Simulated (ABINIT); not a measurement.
# AgCl (Fm-3m): G0W0 with and without spin-orbit coupling

Wanted: the effect of spin-orbit coupling on the quasiparticle gap of AgCl (Fm-3m).

Main program and level: ABINIT 10.8.3; PBE and many-body steps on it, plane waves.

## (1) The structure

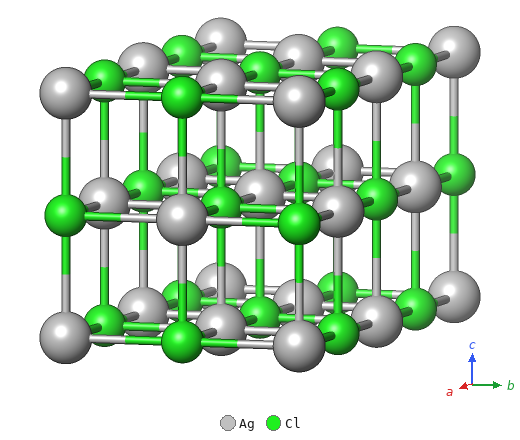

Start, viewed slightly off an axis; silver light grey, chlorine green. 2×1×1 cells are drawn. This picture shows the conventional cell, with its axes. Some periodic images of atoms are drawn too.

The cell and positions are those that the Materials Project relaxed with its own functionals (PBE, PBE+U or r2SCAN), kept fixed.

## (2) Empty states on the mesh, 4×4×4 mesh, 103 bands

This step: ABINIT 10.8.3; DFT, PBE, plane waves, norm-conserving pseudopotentials.

The sums over transitions need many empty states on a uniform mesh; this step solves for them.

run.abi

```
acell 3*1.0 Angstrom
rprim 
  0.000000000000 2.772662996800 2.772662996800
  2.772662996800 0.000000000000 2.772662996800
  2.772662996800 2.772662996800 0.000000000000
ntypat 2
znucl 47 17
natom 2
typat 1 2
xred 
  0.000000000000 0.000000000000 0.000000000000
  0.500000000000 0.500000000000 0.500000000000
pp_dirpath "pseudos"
pseudos "Ag.upf, Cl.upf"
ecut 37
ngkpt 4 4 4
nshiftk 1
shiftk 0 0 0
kptopt 1
chksymbreak 0
irdden 1
istwfk *1
nband 103
prtvol 0
optdriver 6
gwr_task "HDIAGO"
paral_kgb 0
occopt 1
indata_prefix "in"
outdata_prefix "out"
tmpdata_prefix "tmp"
```

Run with:

```sh
> OMP_NUM_THREADS=1 mpirun -n 8 abinit run.abi > log
```

The program printed:

```text
.Version 10.8.3 of ABINIT. v10.8.2 released Aug 2026.

 Symmetries : space group Fm -3 m (#225); Bravais cF (face-center cubic)
[... echo of the input left out ...]
== DATASET  1 ==================================================================
-   mpi_nproc: 8, omp_nthreads: 1 (-1 if OMP is not activated)

--- !DatasetInfo
iteration_state: {dtset: 1, }
dimensions: {natom: 2, nkpt: 8, mband: 103, nsppol: 1, nspinor: 1, nspden: 1, mpw: 3119, }
cutoff_energies: {ecut:  37.0, pawecutdg:  -1.0, }
[...]
Indirect band gap semiconductor
 Fundamental gap:     0.913 (eV)
   VBM:     4.678 (eV) at k: [ 5.0000E-01,  0.0000E+00,  0.0000E+00]
   CBM:     5.591 (eV) at k: [ 0.0000E+00,  0.0000E+00,  0.0000E+00]
 Direct gap:         3.230 (eV) at k: [ 0.0000E+00,  0.0000E+00,  0.0000E+00]

== END DATASET(S) ==============================================================
================================================================================

 -outvars: echo values of variables after computation  --------
           etotal      0.0000000000E+00
            nband         103
             nkpt           8
          spgroup         225
 [... the other variables as echoed above ...]

 Calculation completed.
```

It took 22 s on 8 MPI ranks of Arm Neoverse V2, shared host; peak memory 4.6 GiB.

This step gave:

* gap: 0.9128 eV
* k of the valence top: 0.5, 0, 0
* k of the conduction bottom: 0, 0, 0
* least direct gap: 3.230 eV
* k points computed: 8
* lowest point of the top converged band, above the valence top: 80.6275 eV

On this mesh the gap is 0.913 eV.

The density comes from a self-consistent run that is not shown.

## (3) Screening, 4×4×4 mesh, 95 bands, screening to 149.7 eV

The RPA dielectric matrix is built and inverted for each q.

This step: RPA screening on PBE, plane waves, norm-conserving pseudopotentials.

Changes to run.abi since step 2:

```diff
@@ -20,10 +20,11 @@
 chksymbreak 0
-irdden 1
 istwfk *1
-nband 103
-prtvol 0
-optdriver 6
-gwr_task "HDIAGO"
-paral_kgb 0
 occopt 1
+irdwfk 1
+optdriver 3
+nband 95
+ecuteps 5.5
+inclvkb 0
+awtr 1
+symchi 1
 indata_prefix "in"
```

The program printed:

```text
.Version 10.8.3 of ABINIT. v10.8.2 released Aug 2026.

 Symmetries : space group Fm -3 m (#225); Bravais cF (face-center cubic)
[... echo of the input left out ...]
== DATASET  1 ==================================================================
-   mpi_nproc: 8, omp_nthreads: 1 (-1 if OMP is not activated)

--- !DatasetInfo
iteration_state: {dtset: 1, }
dimensions: {natom: 2, nkpt: 8, mband: 95, nsppol: 1, nspinor: 1, nspden: 1, mpw: 3119, }
cutoff_energies: {ecut:  37.0, pawecutdg:  -1.0, }
electrons: {nelect:   2.60000000E+01, charge:   0.00000000E+00, occopt:   1.00000000E+00, tsmear:   1.00000000E-02, }

 SCREENING: Calculation of the susceptibility and dielectric matrices

 Based on a program developped by R.W. Godby, V. Olevano, G. Onida, and L. Reining.
 Incorporated in ABINIT by V. Olevano, G.-M. Rignanese, and M. Torrent.
.Using double precision arithmetic ; gwpc =  8

[... cell and pseudopotentials left out ...]
--------------------------------------------------------------------------------

 ==== K-mesh for the wavefunctions ====
 Number of points in the irreducible wedge :     8
[... list of points left out ...]
 Together with 48 symmetry operations and time-reversal symmetry
 yields    64 points in the full Brillouin Zone.

 ==== Q-mesh for the screening function ====
 Number of points in the irreducible wedge :     8
[... list of points left out ...]
 Together with 48 symmetry operations and time-reversal symmetry
 yields    64 points in the full Brillouin Zone.

 setmesh: FFT mesh size selected  =    27x   27x   27
          total number of points  =        19683

 vcoul_init : cutoff-mode = AUXILIARY_FUNCTION
 q-points for optical limit:   1
     1)      0.000010    0.000020    0.000030

- screening: taking advantage of time-reversal symmetry
- Maximum band index for partially occupied states nbvw = 13
- Remaining bands to be divided among processors   nbcw = 82
- Number of bands treated by each node ~10

 Number of electrons calculated from density =   26.0000; Expected =   26.0000
 average of density, n =  0.090376
 r_s =    1.3824
 omega_plasma =   28.9990 [eV]

 calculating chi0 at frequencies [eV] :
  1    0.000000E+00    0.000000E+00
  2    0.000000E+00    2.899902E+01

--------------------------------------------------------------------------------
  q-point number  1        q = ( 0.000000, 0.000000, 0.000000) [r.l.u.]
--------------------------------------------------------------------------------
[... chi0 elements left out ...]
 For q-point:  0.000010 0.000020 0.000030
  dielectric constant =   6.0342
  dielectric constant without local fields =   6.6279

  Average fulfillment of the sum rule on Im[epsilon] for q-point    1 :     62.25  [%]
[... wings left out ...]
  q-point number  2        q = ( 0.250000, 0.000000, 0.000000) [r.l.u.]
--------------------------------------------------------------------------------
[... chi0 elements left out ...]
  Average fulfillment of the sum rule on Im[epsilon] for q-point    2 :     75.77  [%]

 [... 6 further q-points ...]
```

It took 9 s on 8 MPI ranks; peak memory 1.1 GiB; 71 s of CPU time.

This step gave:

```
ε∞ with local fields, on this mesh, along the program's q direction : 6.034
the same without local fields                                       : 6.628
plasma frequency                                                    : 29.00 eV
plane waves in the screening matrix                                 : 169
```

Local fields lower ε∞ by 9 %. On a Γ-centred mesh this coarse the value itself is usually too large, while a short band sum pulls it down.

## (4) Scalar-relativistic

The self-energy is evaluated for the states that the input lists, and the levels follow from it, in one-shot runs by the linearised quasiparticle equation.

This step: G0W0 on PBE, plane waves, norm-conserving pseudopotentials.

Changes to run.abi since step 3:

```diff
@@ -23,8 +23,17 @@
 irdwfk 1
-optdriver 3
+optdriver 4
 nband 95
+gwcalctyp 0
+ecutsigx 37
+symsigma 1
+nkptgw 2
+kptgw 
+  0.5000000000 0.0000000000 0.0000000000
+  0.0000000000 0.0000000000 0.0000000000
+bdgw 
+  12 15
+  11 17
 ecuteps 5.5
-inclvkb 0
-awtr 1
-symchi 1
+irdscr 1
+ppmodel 1
 indata_prefix "in"
```

The program printed:

```text
.Version 10.8.3 of ABINIT. v10.8.2 released Aug 2026.

 Symmetries : space group Fm -3 m (#225); Bravais cF (face-center cubic)
[... echo of the input left out ...]
== DATASET  1 ==================================================================
-   mpi_nproc: 8, omp_nthreads: 1 (-1 if OMP is not activated)

--- !DatasetInfo
iteration_state: {dtset: 1, }
dimensions: {natom: 2, nkpt: 8, mband: 95, nsppol: 1, nspinor: 1, nspden: 1, mpw: 3119, }
cutoff_energies: {ecut:  37.0, pawecutdg:  -1.0, }
electrons: {nelect:   2.60000000E+01, charge:   0.00000000E+00, occopt:   1.00000000E+00, tsmear:   1.00000000E-02, }

 SIGMA: Calculation of the GW corrections

 Based on a program developped by R.W. Godby, V. Olevano, G. Onida, and L. Reining.
 Incorporated in ABINIT by V. Olevano, G.-M. Rignanese, and M. Torrent.
.Using double precision arithmetic ; gwpc =  8

[... cell and pseudopotentials left out ...]
--------------------------------------------------------------------------------

 ==== K-mesh for the wavefunctions ====
 Number of points in the irreducible wedge :     8
[... list of points left out ...]
 Together with 48 symmetry operations and time-reversal symmetry
 yields    64 points in the full Brillouin Zone.

 ==== Q-mesh for screening function ====
 Number of points in the irreducible wedge :     8
[... list of points left out ...]
 Together with 48 symmetry operations and time-reversal symmetry
 yields    64 points in the full Brillouin Zone.

 vcoul_init : cutoff-mode = AUXILIARY_FUNCTION
 q-points for optical limit:   1
     1)      0.000010    0.000020    0.000030
 setmesh: FFT mesh size selected  =    45x   45x   45
          total number of points  =        91125

 Number of electrons calculated from density =   26.0000; Expected =   26.0000
 average of density, n =  0.090376
 r_s =    1.3824
 omega_plasma =   28.9990 [eV]

 === KS Band Gaps ===
  >>>> For spin  1
   Minimum direct gap =   3.2296 [eV], located at k-point      :   0.0000  0.0000  0.0000
   Fundamental gap    =   0.9128 [eV], Top of valence bands at :   0.5000  0.0000  0.0000
                                       Bottom of conduction at :   0.0000  0.0000  0.0000
 SIGMA fundamental parameters:
 PLASMON POLE MODEL  1
 number of plane-waves for SigmaX                 3119
 number of plane-waves for SigmaC and W            169
 number of plane-waves for wavefunctions          3119
 number of bands                                    95
 number of independent spin polarizations            1
 number of spinorial components                      1
 number of k-points in IBZ                           8
 number of q-points in IBZ                           8
 number of symmetry operations                      48
 number of k-points in BZ                           64
 number of q-points in BZ                           64
 number of frequencies for dSigma/dE                 9
 frequency step for dSigma/dE [eV]                0.25
 number of omega for Sigma on real axis              0
 max omega for Sigma on real axis  [eV]           0.00
 zcut for avoiding poles [eV]                     0.10

 EPSILON^-1 parameters (SCR file):
 dimension of the eps^-1 matrix on file            169
 dimension of the eps^-1 matrix used               169
 number of plane-waves for wavefunctions          3119
 number of bands                                    95
 number of q-points in IBZ                           8
 number of frequencies                               2
 number of real frequencies                          1
 number of imag frequencies                          1

 matrix elements of self-energy operator (all in [eV])

 Perturbative Calculation

--- !SelfEnergy_ee
iteration_state: {dtset: 1, }
kpoint     : [   0.500,    0.000,    0.000, ]
spin       : 1
KS_gap     :    4.239
QP_gap     :    5.237
Delta_QP_KS:    0.998
data: !SigmaeeData |
     Band     E0 <VxcDFT>   SigX SigC(E0)      Z dSigC/dE  Sig(E)    E-E0       E
       12   4.678 -21.528 -26.456   3.942   0.800  -0.250 -22.317  -0.789   3.890
       13   4.678 -21.528 -26.456   3.942   0.800  -0.250 -22.317  -0.789   3.890
       14   8.917  -9.095  -4.868  -3.977   0.839  -0.193  -8.885   0.210   9.127
       15  11.220 -13.713  -7.715  -4.975   0.805  -0.241 -12.889   0.824  12.044

--- !SelfEnergy_ee
iteration_state: {dtset: 1, }
kpoint     : [   0.000,    0.000,    0.000, ]
spin       : 1
KS_gap     :    3.230
QP_gap     :    4.592
Delta_QP_KS:    1.363
data: !SigmaeeData |
     Band     E0 <VxcDFT>   SigX SigC(E0)      Z dSigC/dE  Sig(E)    E-E0       E
       11   2.361 -14.534 -18.755   2.940   0.793  -0.261 -15.550  -1.017   1.345
       12   2.361 -14.534 -18.755   2.940   0.793  -0.261 -15.550  -1.017   1.345
       13   2.361 -14.534 -18.755   2.940   0.793  -0.261 -15.550  -1.017   1.345
       14   5.591 -10.854  -6.572  -3.866   0.832  -0.202 -10.508   0.346   5.937
       15  15.379 -12.290  -6.936  -4.415   0.823  -0.215 -11.518   0.773  16.152
       16  15.379 -12.290  -6.936  -4.415   0.823  -0.215 -11.518   0.773  16.152
       17  15.379 -12.290  -6.936  -4.415   0.823  -0.215 -11.518   0.773  16.152

== END DATASET(S) ==============================================================
================================================================================

 -outvars: echo values of variables after computation  --------
           etotal      0.0000000000E+00
            nband          95
             nkpt           8
          spgroup         225
 [... the other variables as echoed above ...]

 Calculation completed.
```

The job ended after 4.1 s (8 MPI ranks; peak memory 1.3 GiB; 32 s of CPU time).

Numbers from this step:

```
G0W0 gap on the points computed              : 2.047 eV
starting gap on the mesh                     : 0.9128 eV
k of the valence top                         : 0.5, 0, 0
k of the conduction bottom                   : 0, 0, 0
Z at the valence top                         : 0.8
Z at the conduction bottom                   : 0.832
least direct G0W0 gap on the computed points : 4.592 eV
```

The gap on the mesh goes from 0.91 eV to 2.05 eV, a correction of +1.13 eV.

## (5) Empty states on the mesh, 4×4×4 mesh, 198 bands

This step: DFT, PBE with spin-orbit coupling, plane waves, norm-conserving pseudopotentials.

Changes to run.abi since step 4:

```diff
@@ -15,2 +15,3 @@
 ecut 37
+nspinor 2
 ngkpt 4 4 4
@@ -20,20 +21,10 @@
 chksymbreak 0
+irdden 1
 istwfk *1
+nband 198
+prtvol 0
+optdriver 6
+gwr_task "HDIAGO"
+paral_kgb 0
 occopt 1
-irdwfk 1
-optdriver 4
-nband 95
-gwcalctyp 0
-ecutsigx 37
-symsigma 1
-nkptgw 2
-kptgw 
-  0.5000000000 0.0000000000 0.0000000000
-  0.0000000000 0.0000000000 0.0000000000
-bdgw 
-  12 15
-  11 17
-ecuteps 5.5
-irdscr 1
-ppmodel 1
 indata_prefix "in"
```

The program printed:

```text
[banner, memory and clock lines left out]
.Version 10.8.3 of ABINIT. v10.8.2 released Aug 2026.

 Symmetries : space group Fm -3 m (#225); Bravais cF (face-center cubic)
[... echo of the input left out ...]
== DATASET  1 ==================================================================
-   mpi_nproc: 8, omp_nthreads: 1 (-1 if OMP is not activated)

--- !DatasetInfo
iteration_state: {dtset: 1, }
dimensions: {natom: 2, nkpt: 8, mband: 198, nsppol: 1, nspinor: 2, nspden: 1, mpw: 3119, }
cutoff_energies: {ecut:  37.0, pawecutdg:  -1.0, }
[...]
Integrated=    2.6000E+01

 === KS gaps after direct diagonalization ===
 Indirect band gap semiconductor
 Fundamental gap:     0.871 (eV)
   VBM:     4.724 (eV) at k: [ 5.0000E-01,  0.0000E+00,  0.0000E+00]
   CBM:     5.595 (eV) at k: [ 0.0000E+00,  0.0000E+00,  0.0000E+00]
 Direct gap:         3.121 (eV) at k: [ 0.0000E+00,  0.0000E+00,  0.0000E+00]

== END DATASET(S) ==============================================================

 -outvars: echo values of variables after computation  --------
           etotal      0.0000000000E+00
            nband         198
             nkpt           8
          spgroup         225
 [... the other variables as echoed above ...]

 Calculation completed.
```

Wall time 2.7 min (8 MPI ranks); peak memory 17 GiB.

Numbers from this step:

| Property | Result |
| --- | --- |
| gap | 0.8713 eV |
| k of the valence top | 0.5, 0, 0 |
| k of the conduction bottom | 0, 0, 0 |
| least direct gap | 3.121 eV |
| k points computed | 8 |
| lowest point of the top converged band, above the valence top | 80.6118 eV |

On this mesh the gap is 0.871 eV.

The density comes from a self-consistent run that is not shown, made with spin-orbit coupling and fully relativistic files.

## (6) Screening, 4×4×4 mesh, 190 bands, screening to 149.7 eV

This step: RPA screening on PBE with spin-orbit coupling, plane waves, norm-conserving pseudopotentials.

Changes to run.abi since step 5:

```diff
@@ -21,10 +21,11 @@
 chksymbreak 0
-irdden 1
 istwfk *1
-nband 198
-prtvol 0
-optdriver 6
-gwr_task "HDIAGO"
-paral_kgb 0
 occopt 1
+irdwfk 1
+optdriver 3
+nband 190
+ecuteps 5.5
+inclvkb 0
+awtr 1
+symchi 1
 indata_prefix "in"
```

The program printed:

```text
.Version 10.8.3 of ABINIT. v10.8.2 released Aug 2026.

 Symmetries : space group Fm -3 m (#225); Bravais cF (face-center cubic)
[... echo of the input left out ...]
== DATASET  1 ==================================================================
-   mpi_nproc: 8, omp_nthreads: 1 (-1 if OMP is not activated)

--- !DatasetInfo
iteration_state: {dtset: 1, }
dimensions: {natom: 2, nkpt: 8, mband: 190, nsppol: 1, nspinor: 2, nspden: 1, mpw: 3119, }
cutoff_energies: {ecut:  37.0, pawecutdg:  -1.0, }
electrons: {nelect:   2.60000000E+01, charge:   0.00000000E+00, occopt:   1.00000000E+00, tsmear:   1.00000000E-02, }

 SCREENING: Calculation of the susceptibility and dielectric matrices

 Based on a program developped by R.W. Godby, V. Olevano, G. Onida, and L. Reining.
 Incorporated in ABINIT by V. Olevano, G.-M. Rignanese, and M. Torrent.
.Using double precision arithmetic ; gwpc =  8

[... cell and pseudopotentials left out ...]
--------------------------------------------------------------------------------

 ==== K-mesh for the wavefunctions ====
 Number of points in the irreducible wedge :     8
[... list of points left out ...]
 Together with 48 symmetry operations and time-reversal symmetry
 yields    64 points in the full Brillouin Zone.

 ==== Q-mesh for the screening function ====
 Number of points in the irreducible wedge :     8
[... list of points left out ...]
 Together with 48 symmetry operations and time-reversal symmetry
 yields    64 points in the full Brillouin Zone.

 setmesh: FFT mesh size selected  =    27x   27x   27
          total number of points  =        19683

 vcoul_init : cutoff-mode = AUXILIARY_FUNCTION
 q-points for optical limit:   1
     1)      0.000010    0.000020    0.000030

- screening: taking advantage of time-reversal symmetry
- Maximum band index for partially occupied states nbvw = 26
- Remaining bands to be divided among processors   nbcw = 164
- Number of bands treated by each node ~20

 Number of electrons calculated from density =   26.0000; Expected =   26.0000
 average of density, n =  0.090376
 r_s =    1.3824
 omega_plasma =   28.9990 [eV]

 calculating chi0 at frequencies [eV] :
  1    0.000000E+00    0.000000E+00
  2    0.000000E+00    2.899902E+01

--------------------------------------------------------------------------------
  q-point number  1        q = ( 0.000000, 0.000000, 0.000000) [r.l.u.]
--------------------------------------------------------------------------------
[... chi0 elements left out ...]
 For q-point:  0.000010 0.000020 0.000030
  dielectric constant =   6.0552
  dielectric constant without local fields =   6.6491

  Average fulfillment of the sum rule on Im[epsilon] for q-point    1 :     62.28  [%]
[... wings left out ...]
  q-point number  2        q = ( 0.250000, 0.000000, 0.000000) [r.l.u.]
--------------------------------------------------------------------------------
[... chi0 elements left out ...]
  Average fulfillment of the sum rule on Im[epsilon] for q-point    2 :     76.00  [%]

 [... 6 further q-points ...]
```

Wall time 74 s (8 MPI ranks); peak memory 2.7 GiB; 9.9 min of CPU time.

Numbers from this step:

* ε∞ with local fields, on this mesh, along the program's q direction: 6.055
* the same without local fields: 6.649
* plasma frequency: 29.00 eV
* plane waves in the screening matrix: 169

(Continued in part 2 of 2.)

[Paths, hosts, dates, memory and timing lines, banners, echoed tables and standing remarks are left out of the program output.]

[Logs are printed without paths, hosts, clocks, repeated set-up lines and the standing remarks that a program may print on its own settings, such as how far it seeks lower states.]

[Runs of the session that timed out or met a known fault of the program may be left out.]

[Hosts, paths, dates, database ids (printed as entryN), source tags and the programs' standing remarks are cut or masked in the printed files.]

[G0W0 gaps are taken among the corrected bands and points alone; a level outside them can change the order at an edge.]

[Where the unnamed code stands beside ABINIT at settings called matched, ABINIT's density can come from a denser mesh and the files from another edition; pairs whose starting gaps differed by over 0.03 eV were left out, so agreement reads better than it is.]
